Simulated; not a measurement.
# Vibrational spectrum of crystalline MgO

Periclase (MgO), cubic, space group Fm3̄m (No. 225), a = 4.217 Å. The plot shows phonons computed with PBEsol from force constants that density-functional perturbation theory gave on 4 × 4 × 4 wavevectors (a plane-wave cutoff of 420 eV and 8 × 8 × 8 k-points). The density of states beside it is slightly smoothed.

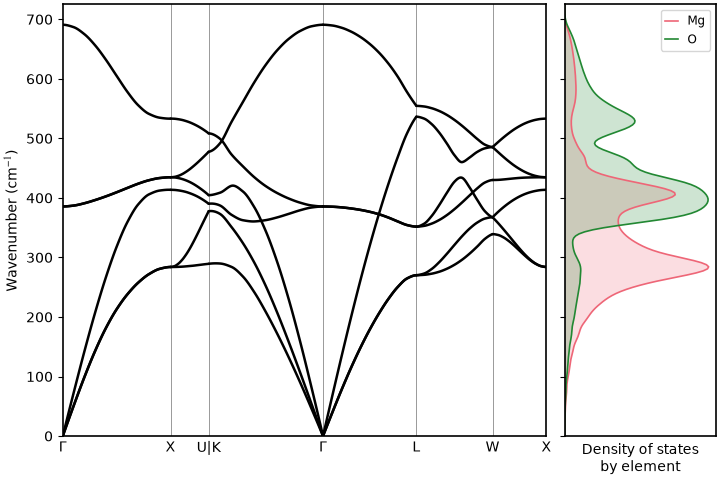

Six branches are drawn, three for each of the two atoms of the primitive cell. On the lines shown the spectrum ends at 691 cm⁻¹, at Γ. In the lowest 30 % of the frequency range Mg has 67 % of the density of states, in the highest quarter O has 77 %. Half of the modes lie below 391 cm⁻¹, and the density of states is highest near 405 cm⁻¹. Along Γ–X, for example, the two lowest branches coincide: they are the transverse acoustic pair, which reaches 284 cm⁻¹ at X. The slopes of the acoustic branches next to Γ give speeds of sound towards X of 6.4 km/s for the two transverse waves and 9.1 km/s for the longitudinal one. Close to Γ the long-range electric field of the longitudinal optical vibrations matters: towards X the highest mode starts at 691 cm⁻¹, while without that field no zone-centre mode would lie above 386 cm⁻¹.

| point | frequencies (cm⁻¹) |
| --- | --- |
| Γ | 0.0 (3×), 386 (2×), 691 |
| X | 284 (2×), 414, 435 (2×), 533 |
| U, K | 289, 378, 390, 405, 478, 508 |
| L | 270 (2×), 352 (2×), 536, 555 |
| W | 339, 368 (2×), 430, 485 (2×) |

Measured cost: 60 s on 4 threads of Arm Neoverse N1, shared host (DFPT phonons, PBEsol, MgO, 2 atoms, k-mesh 8×8×8, cutoff 420 eV, q-mesh 4×4×4).
